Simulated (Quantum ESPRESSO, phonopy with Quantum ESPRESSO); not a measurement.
# HfO2 (Fm-3m): a volume series of phonon spectra, part 7 of 8

Aim: how the vibrations of HfO2 shift with volume, and the expansion that follows.

Quantum ESPRESSO 7.5; DFT PBEsol, scalar-relativistic, plane waves, GBRV ultrasoft pseudopotentials.

So far. Step 16 (Lattice dynamics at this volume, V/V0 0.985): The time given is that of the 2 pw.x runs on displaced cells behind this step. Step 17 (Ground state at this cell, V/V0 1.03): The run ends at a pressure of -7.50 GPa.

### Step 18. Zone-centre response

In a polar crystal the Born charges and ε∞ give the long-range dipole term that a finite supercell misses. They are those of this k-mesh and were not tested on a denser one; where the gap is small they converge slowly, and the LO modes with them.

ph.in

```
phonons
&inputph
   prefix = 'x'
   outdir = './tmp'
   fildyn = 'x.dyn'
   tr2_ph = 1.0d-18
   epsil = .true.
/
0.000000000 0.000000000 0.000000000
```

scf.in

```
&control
   calculation = 'scf'
   prefix = 'x'
   outdir = './tmp'
   pseudo_dir = './pseudo'
   tprnfor = .true.
   tstress = .true.
/
&system
   ibrav = 0
   nat = 3
   ntyp = 2
   ecutwfc = 45.0
   ecutrho = 270.0
   occupations = 'fixed'
   nbnd = 14
/
&electrons
   conv_thr = 1.0d-12
   mixing_beta = 0.7
   electron_maxstep = 100
/
ATOMIC_SPECIES
 Hf    178.4900  Hf.upf
 O      15.9990  O.upf
CELL_PARAMETERS angstrom
     0.000000000    2.539376906    2.539376906
     2.539376906    0.000000000    2.539376906
     2.539376906    2.539376906    0.000000000
ATOMIC_POSITIONS crystal
 Hf     0.000000000   0.000000000   0.000000000
 O      0.250000000   0.250000000   0.250000000
 O      0.750000000   0.750000000   0.750000000
K_POINTS automatic
 6 6 6 0 0 0
```

Started as:

```bash
> OMP_NUM_THREADS=1 mpirun -n 8 ph.x -nk 8 -in ph.in > ph.out
```

Output:

```text
[banner, memory and clock lines left out]
Program PHONON v.7.5

     ./tmp/x.save/

     IMPORTANT: XC functional enforced from input :
     Exchange-correlation= PBESOL
                           (   1   4  10   8   0   0   0)
     Any further DFT definition will be discarded
     Please, verify this is what you really want

     G-vector sticks info

     negative rho (up, down):  1.171E-01 0.000E+00
     Reading collected, re-writing distributed wavefunctions in ./tmp/

     Number and degeneracy of irreps per q-point
[...]
freq (    1) =      -0.457325 [THz] =     -15.254734 [cm-1]
     freq (    2) =      -0.457325 [THz] =     -15.254734 [cm-1]
     freq (    3) =      -0.457325 [THz] =     -15.254734 [cm-1]
[...]
freq (    8) =      16.841591 [THz] =     561.775014 [cm-1]
     freq (    9) =      16.841591 [THz] =     561.775014 [cm-1]
 **************************************************************************

     Mode symmetry, O_h (m-3m)  point group:

     freq (   1-   3) =        -15.3  [cm-1]   --> T_1u G_15  G_4- I
     freq (   4-   6) =        216.5  [cm-1]   --> T_1u G_15  G_4- I
     freq (   7-   9) =        561.8  [cm-1]   --> T_2g G_25' G_5+ R
```

Elapsed: 39 s, on 8 MPI ranks of Arm Neoverse V2, shared host; 5.2 min of CPU time.

The Born charges sum to zero within 1.6e-4 e; the rest is removed before use. Acoustic frequencies in this log differ from zero by the error of the sum rule, which ph.x does not impose. This version of ph.x has a suspected fault in its gradient-corrected response, so the tensors carry some doubt.

### Step 19. Forces on a displaced cell

One atom (for the harmonic constants) or a pair of atoms (for the cubic ones) is moved by a few hundredths of an ångström; the forces on all atoms give a column of force constants. The threshold is tight because the forces are small.

System of this step: HfO2. It takes space group Imm2 (No. 44, orthorhombic). The conventional cell has a = 7.182 Å, b = 10.158 Å, c = 7.182 Å, α = 90.00°, β = 90.00°, γ = 90.00°. Nearest to Hf lie 8 O at 2.18 to 2.22 Å. Hf has 8 O at 2.20 Å nearest. Nearest to Hf lie 8 O at 2.20 Å. Nearest to O lie 4 Hf at 2.18 to 2.20 Å. Farther neighbours and most contacts between anions are not listed.

disp-00001.in

```
&control
   calculation = 'scf'
   prefix = 'x'
   outdir = './tmp'
   pseudo_dir = './pseudo'
   tprnfor = .true.
   disk_io = 'none'
/
&system
   ibrav = 0
   nat = 24
   ntyp = 2
   ecutwfc = 45.0
   ecutrho = 270.0
   occupations = 'fixed'
   nbnd = 98
/
&electrons
   conv_thr = 1.0d-11
   mixing_beta = 0.7
   electron_maxstep = 100
/
ATOMIC_SPECIES
 Hf    178.4900  Hf.upf
 O      15.9990  O.upf
CELL_PARAMETERS angstrom
     0.000000000    5.078753813    5.078753813
     5.078753813    0.000000000    5.078753813
     5.078753813    5.078753813    0.000000000
ATOMIC_POSITIONS crystal
 Hf     0.002784568   0.000000000   0.000000000
 Hf     0.500000000   0.000000000   0.000000000
 Hf     0.000000000   0.500000000   0.000000000
 Hf     0.500000000   0.500000000   0.000000000
 Hf     0.000000000   0.000000000   0.500000000
 Hf     0.500000000   0.000000000   0.500000000
 Hf     0.000000000   0.500000000   0.500000000
 Hf     0.500000000   0.500000000   0.500000000
 O      0.125000000   0.125000000   0.125000000
 O      0.625000000   0.125000000   0.125000000
 O      0.125000000   0.625000000   0.125000000
 O      0.625000000   0.625000000   0.125000000
 O      0.125000000   0.125000000   0.625000000
 O      0.625000000   0.125000000   0.625000000
 O      0.125000000   0.625000000   0.625000000
 O      0.625000000   0.625000000   0.625000000
 O      0.375000000   0.375000000   0.375000000
 O      0.875000000   0.375000000   0.375000000
 O      0.375000000   0.875000000   0.375000000
 O      0.875000000   0.875000000   0.375000000
 O      0.375000000   0.375000000   0.875000000
 O      0.875000000   0.375000000   0.875000000
 O      0.375000000   0.875000000   0.875000000
 O      0.875000000   0.875000000   0.875000000
K_POINTS automatic
 3 3 3 0 0 0
```

Started as:

```bash
> OMP_NUM_THREADS=1 mpirun -n 4 pw.x -nk 4 -in disp-00001.in > disp-00001.out
```

Output:

```text
[banner, memory and clock lines left out]
Program PWSCF v.7.5

     Message from routine setup:
     using ibrav=0 with symmetry is DISCOURAGED, use correct ibrav instead

     G-vector sticks info

     bravais-lattice index     =            0
     lattice parameter (alat)  =      13.5728  a.u.
     unit-cell volume          =    1768.0644 (a.u.)^3
     number of atoms/cell      =           24
     number of atomic types    =            2
     number of electrons       =       192.00
[...]
atom    1 type  1   force =    -0.00000000   -0.00745645   -0.00745645
     atom    2 type  1   force =     0.00000000    0.00484330    0.00484330
     atom    3 type  1   force =     0.00235845   -0.00242570    0.00248414
[...]
atom   23 type  2   force =     0.00054370    0.00034223    0.00034223
     atom   24 type  2   force =    -0.00070025    0.00015899    0.00015899

     Total force =     0.015511     Total SCF correction =     0.000003
     Message from routine punch:
     Nothing written, as per user request (disk_io='none')
[key lines of the parts left out:]
!    total energy              =   -1787.83957180 Ry
convergence has been achieved in  19 iterations
```

Wall time 2.2 min (4 MPI ranks); 8.9 min of CPU time.

### Step 20. Lattice dynamics at this volume, V/V0 1.03

This step: DFT PBEsol, scalar-relativistic, plane waves, GBRV ultrasoft pseudopotentials (phonopy with Quantum ESPRESSO 4.10.0 / 7.5).

Run time: 2.8 min. Hardware: 8 threads.

Phonopy, LO-TO term from ph.x's tensors. The phonon branches at the labelled points (cm⁻¹):

```tsv
point	branch 1	branch 2	branch 3	branch 4	branch 5	branch 6	branch 7	branch 8	branch 9
Γ	0	0	0	217	217	562	562	562	605
X	-232	88	88	250	286	286	546	546	675
U	-98	91	135	208	323	336	528	560	645
jump to K	-98	91	135	208	323	336	528	560	645
Γ	0	0	0	217	217	562	562	562	605
L	82	82	179	388	388	491	498	498	573
W	89	147	151	178	178	453	453	615	616
X	-232	88	88	250	286	286	546	546	675
```

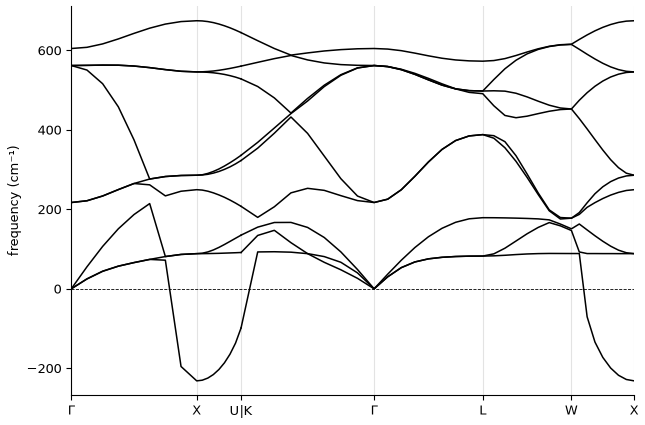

Phonon branches along the path.

The lowest frequency on the path is -232 cm⁻¹, so the cell is unstable here and gives no valid free energy. The highest zone-centre mode (no LO–TO term) moved by -4.5 % for a volume change of +3.0 %.

The time given is that of the 2 pw.x runs on displaced cells behind this step.

### Step 21. Self-consistent run, V/V0 0.97

A tight ground state at this cell gives the energy of this member; its pressure is the stress at this cutoff, which can carry an offset from the finite basis.

This step: DFT PBEsol, scalar-relativistic, plane waves, GBRV ultrasoft pseudopotentials (Quantum ESPRESSO 7.5).

System of this step: HfO2. It takes space group Fm-3m (No. 225, cubic). Conventional cell: a = 4.978 Å, b = 4.978 Å, c = 4.978 Å, α = 90.00°, β = 90.00°, γ = 90.00°. Hf has 8 O at 2.16 Å nearest. O has 4 Hf at 2.16 Å nearest. Farther neighbours and most contacts between anions are not listed.

Edit scf.in of step 18 so:

```diff
@@ -26,5 +26,5 @@
 CELL_PARAMETERS angstrom
-     0.000000000    2.539376906    2.539376906
-     2.539376906    0.000000000    2.539376906
-     2.539376906    2.539376906    0.000000000
+     0.000000000    2.489078932    2.489078932
+     2.489078932    0.000000000    2.489078932
+     2.489078932    2.489078932    0.000000000
 ATOMIC_POSITIONS crystal
```

Started as:

```bash
> OMP_NUM_THREADS=1 mpirun -n 8 pw.x -nk 8 -in scf.in > scf.out
```

Output:

```text
[banner, memory and clock lines left out]
Program PWSCF v.7.5

     Message from routine setup:
     using ibrav=0 with symmetry is DISCOURAGED, use correct ibrav instead

     G-vector sticks info

     bravais-lattice index     =            0
     lattice parameter (alat)  =       6.6520  a.u.
     unit-cell volume          =     208.1338 (a.u.)^3
     number of atoms/cell      =            3
     number of atomic types    =            2
     number of electrons       =        24.00
[...]
atom    3 type  2   force =     0.00000000   -0.00000000   -0.00000000

     Total force =     0.000000     Total SCF correction =     0.000000

     Computing stress (Cartesian axis) and pressure

     negative rho (up, down):  1.167E-01 0.000E+00
          total   stress  (Ry/bohr**3)                   (kbar)     P=       88.38
[...]
0.00000000   0.00060081   0.00000000            0.00       88.38        0.00
   0.00000000   0.00000000   0.00060081            0.00        0.00       88.38

     XML data file, charge density, pseudopotentials, collected wavefunctions
[key lines of the parts left out:]
!    total energy              =    -223.47945641 Ry
convergence has been achieved in  16 iterations
```

Run time: 2.6 s. Hardware: 8 MPI ranks.

The run ends at a pressure of 8.84 GPa.

### Step 22. Zone-centre response

In a polar crystal the Born charges and ε∞ give the long-range dipole term that a finite supercell misses. They are those of this k-mesh and were not tested on a denser one; where the gap is small they converge slowly, and the LO modes with them.

ph.in is that of step 18.

scf.in is that of step 21.

Started as:

```bash
> OMP_NUM_THREADS=1 mpirun -n 8 ph.x -nk 8 -in ph.in > ph.out
```

Output:

```text
[banner, memory and clock lines left out]
Program PHONON v.7.5

     ./tmp/x.save/

     IMPORTANT: XC functional enforced from input :
     Exchange-correlation= PBESOL
                           (   1   4  10   8   0   0   0)
     Any further DFT definition will be discarded
     Please, verify this is what you really want

     G-vector sticks info

     negative rho (up, down):  1.167E-01 0.000E+00
     Reading collected, re-writing distributed wavefunctions in ./tmp/

     Number and degeneracy of irreps per q-point
[...]
freq (    1) =      -0.438781 [THz] =     -14.636174 [cm-1]
     freq (    2) =      -0.438781 [THz] =     -14.636174 [cm-1]
     freq (    3) =      -0.438781 [THz] =     -14.636174 [cm-1]
[...]
freq (    8) =      18.461254 [THz] =     615.801132 [cm-1]
     freq (    9) =      18.461254 [THz] =     615.801132 [cm-1]
 **************************************************************************

     Mode symmetry, O_h (m-3m)  point group:

     freq (   1-   3) =        -14.6  [cm-1]   --> T_1u G_15  G_4- I
     freq (   4-   6) =        279.6  [cm-1]   --> T_1u G_15  G_4- I
     freq (   7-   9) =        615.8  [cm-1]   --> T_2g G_25' G_5+ R
```

It took 37 s on 8 MPI ranks; 4.9 min of CPU time.

ε∞:

```
5.25 0.00 0.00
0.00 5.25 0.00
0.00 0.00 5.25
```

The Born charges sum to zero within 2.0e-4 e; the rest is removed before use. Acoustic frequencies in this log differ from zero by the error of the sum rule, which ph.x does not impose. This version of ph.x has a suspected fault in its gradient-corrected response, so the tensors carry some doubt.

### Step 23. A displaced supercell

One atom (for the harmonic constants) or a pair of atoms (for the cubic ones) is moved by a few hundredths of an ångström; the forces on all atoms give a column of force constants. The threshold is tight because the forces are small.

System of this step: HfO2. Symmetry: Imm2, No. 44, orthorhombic system. The conventional cell has a = 7.040 Å, b = 9.956 Å, c = 7.040 Å, α = 90.00°, β = 90.00°, γ = 90.00°. Nearest to Hf lie 8 O at 2.14 to 2.17 Å. Nearest to Hf lie 8 O at 2.16 Å. Nearest to O lie 4 Hf at 2.14 to 2.16 Å. Farther neighbours and most contacts between anions are not listed.

Edit disp-00001.in of step 19 so:

```diff
@@ -26,7 +26,7 @@
 CELL_PARAMETERS angstrom
-     0.000000000    5.078753813    5.078753813
-     5.078753813    0.000000000    5.078753813
-     5.078753813    5.078753813    0.000000000
+     0.000000000    4.978157864    4.978157864
+     4.978157864    0.000000000    4.978157864
+     4.978157864    4.978157864    0.000000000
 ATOMIC_POSITIONS crystal
- Hf     0.002784568   0.000000000   0.000000000
+ Hf     0.002840837   0.000000000   0.000000000
  Hf     0.500000000   0.000000000   0.000000000
```

Started as:

```bash
> OMP_NUM_THREADS=1 mpirun -n 4 pw.x -nk 4 -in disp-00001.in > disp-00001.out
```

Output:

```text
[banner, memory and clock lines left out]
Program PWSCF v.7.5

     Message from routine setup:
     using ibrav=0 with symmetry is DISCOURAGED, use correct ibrav instead

     G-vector sticks info

     bravais-lattice index     =            0
     lattice parameter (alat)  =      13.3040  a.u.
     unit-cell volume          =    1665.0704 (a.u.)^3
     number of atoms/cell      =           24
     number of atomic types    =            2
     number of electrons       =       192.00
[...]
atom    1 type  1   force =    -0.00000000   -0.00967266   -0.00967266
     atom    2 type  1   force =    -0.00000000    0.00525390    0.00525390
     atom    3 type  1   force =     0.00256711   -0.00258126    0.00268615
[...]
atom   23 type  2   force =    -0.00001608    0.00086296    0.00086296
     atom   24 type  2   force =    -0.00018970    0.00063957    0.00063957

     Total force =     0.018406     Total SCF correction =     0.000002
     Message from routine punch:
     Nothing written, as per user request (disk_io='none')
[key lines of the parts left out:]
!    total energy              =   -1787.83539297 Ry
convergence has been achieved in  18 iterations
```

Wall time 2 min (4 MPI ranks).

### Step 24. Phonons, V/V0 0.97

This step: DFT PBEsol, scalar-relativistic, plane waves, GBRV ultrasoft pseudopotentials (phonopy with Quantum ESPRESSO 4.10.0 / 7.5).

The job ended after 2.6 min (8 threads; 18 min of CPU time).

Phonopy, LO-TO term from ph.x's tensors. Phonon branches along the path, in cm⁻¹:

```tsv
point	branch 1	branch 2	branch 3	branch 4	branch 5	branch 6	branch 7	branch 8	branch 9
Γ	0	0	0	280	280	616	616	616	650
X	-189	112	112	267	342	342	596	596	727
U	113	115	160	229	377	386	579	609	696
jump to K	113	116	160	229	377	386	579	609	696
Γ	0	0	0	280	280	616	616	616	650
L	100	100	213	439	439	531	550	550	621
W	117	198	198	222	223	502	502	666	666
X	-189	112	112	267	342	342	596	596	727
```

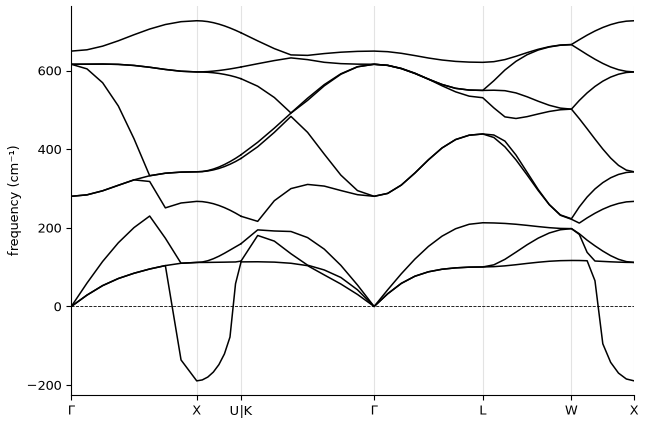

Phonon branches along the path.

The lowest frequency on the path is -189 cm⁻¹, so the cell is unstable here and gives no valid free energy. The highest zone-centre mode (no LO–TO term) moved by +4.7 % for a volume change of -3.0 %.

The time given is that of the 2 pw.x runs on displaced cells behind this step.

### Step 25. Ground state at this cell, V/V0 1.05

A tight ground state at this cell gives the energy of this member; its pressure is the stress at this cutoff, which can carry an offset from the finite basis.

This step: DFT PBEsol, scalar-relativistic, plane waves, GBRV ultrasoft pseudopotentials (Quantum ESPRESSO 7.5).

System of this step: HfO2. Symmetry: Fm-3m, No. 225, cubic system. The conventional cell has a = 5.111 Å, b = 5.111 Å, c = 5.111 Å, α = 90.00°, β = 90.00°, γ = 90.00°. Nearest to Hf lie 8 O at 2.21 Å. Nearest to O lie 4 Hf at 2.21 Å. Farther neighbours and most contacts between anions are not listed.

Edit scf.in of step 22 so:

```diff
@@ -26,5 +26,5 @@
 CELL_PARAMETERS angstrom
-     0.000000000    2.489078932    2.489078932
-     2.489078932    0.000000000    2.489078932
-     2.489078932    2.489078932    0.000000000
+     0.000000000    2.555707753    2.555707753
+     2.555707753    0.000000000    2.555707753
+     2.555707753    2.555707753    0.000000000
 ATOMIC_POSITIONS crystal
```

Started as:

```bash
> OMP_NUM_THREADS=1 mpirun -n 8 pw.x -nk 8 -in scf.in > scf.out
```

Output:

```text
[banner, memory and clock lines left out]
Program PWSCF v.7.5

     Message from routine setup:
     using ibrav=0 with symmetry is DISCOURAGED, use correct ibrav instead

     G-vector sticks info

     bravais-lattice index     =            0
     lattice parameter (alat)  =       6.8301  a.u.
     unit-cell volume          =     225.2995 (a.u.)^3
     number of atoms/cell      =            3
     number of atomic types    =            2
     number of electrons       =        24.00
[...]
atom    3 type  2   force =     0.00000000   -0.00000000    0.00000000

     Total force =     0.000000     Total SCF correction =     0.000000

     Computing stress (Cartesian axis) and pressure

     negative rho (up, down):  1.170E-01 0.000E+00
          total   stress  (Ry/bohr**3)                   (kbar)     P=     -118.94
[...]
-0.00000000  -0.00080857   0.00000000           -0.00     -118.94        0.00
  -0.00000000   0.00000000  -0.00080857           -0.00        0.00     -118.94

     XML data file, charge density, pseudopotentials, collected wavefunctions
[key lines of the parts left out:]
!    total energy              =    -223.47723125 Ry
convergence has been achieved in  14 iterations
```

Elapsed: 2.5 s, on 8 MPI ranks.

The run ends at a pressure of -11.89 GPa.

### Step 26. Zone-centre response

In a polar crystal the Born charges and ε∞ give the long-range dipole term that a finite supercell misses. They are those of this k-mesh and were not tested on a denser one; where the gap is small they converge slowly, and the LO modes with them.

ph.in is that of step 22.

scf.in is that of step 25.

Started as:

```bash
> OMP_NUM_THREADS=1 mpirun -n 8 ph.x -nk 8 -in ph.in > ph.out
```

Output:

```text
[banner, memory and clock lines left out]
Program PHONON v.7.5

     ./tmp/x.save/

     IMPORTANT: XC functional enforced from input :
     Exchange-correlation= PBESOL
                           (   1   4  10   8   0   0   0)
     Any further DFT definition will be discarded
     Please, verify this is what you really want

     G-vector sticks info

     negative rho (up, down):  1.170E-01 0.000E+00
     Reading collected, re-writing distributed wavefunctions in ./tmp/

     Number and degeneracy of irreps per q-point
[...]
freq (    1) =      -0.465390 [THz] =     -15.523725 [cm-1]
     freq (    2) =      -0.465390 [THz] =     -15.523725 [cm-1]
     freq (    3) =      -0.465390 [THz] =     -15.523725 [cm-1]
[...]
freq (    8) =      16.348803 [THz] =     545.337378 [cm-1]
     freq (    9) =      16.348803 [THz] =     545.337378 [cm-1]
 **************************************************************************

     Mode symmetry, O_h (m-3m)  point group:

     freq (   1-   3) =        -15.5  [cm-1]   --> T_1u G_15  G_4- I
     freq (   4-   6) =        195.0  [cm-1]   --> T_1u G_15  G_4- I
     freq (   7-   9) =        545.3  [cm-1]   --> T_2g G_25' G_5+ R
```

Run time: 40 s. Hardware: 8 MPI ranks; 5.3 min of CPU time.

The Born charges sum to zero within 1.3e-4 e; the rest is removed before use. Acoustic frequencies in this log differ from zero by the error of the sum rule, which ph.x does not impose. This version of ph.x has a suspected fault in its gradient-corrected response, so the tensors carry some doubt.

[end of part 7 of 8]

[Logs are printed without paths, hosts, clocks, repeated set-up lines and the standing remarks that a program may print on its own settings, such as how far it seeks lower states.]

[Hosts, paths, dates, database ids (printed as entryN), source tags and the programs' standing remarks are cut or masked in the printed files.]

[A step with changed settings may run another functional than the one named; its input shows which.]

[Of the runs on displaced cells, only some may be shown.]
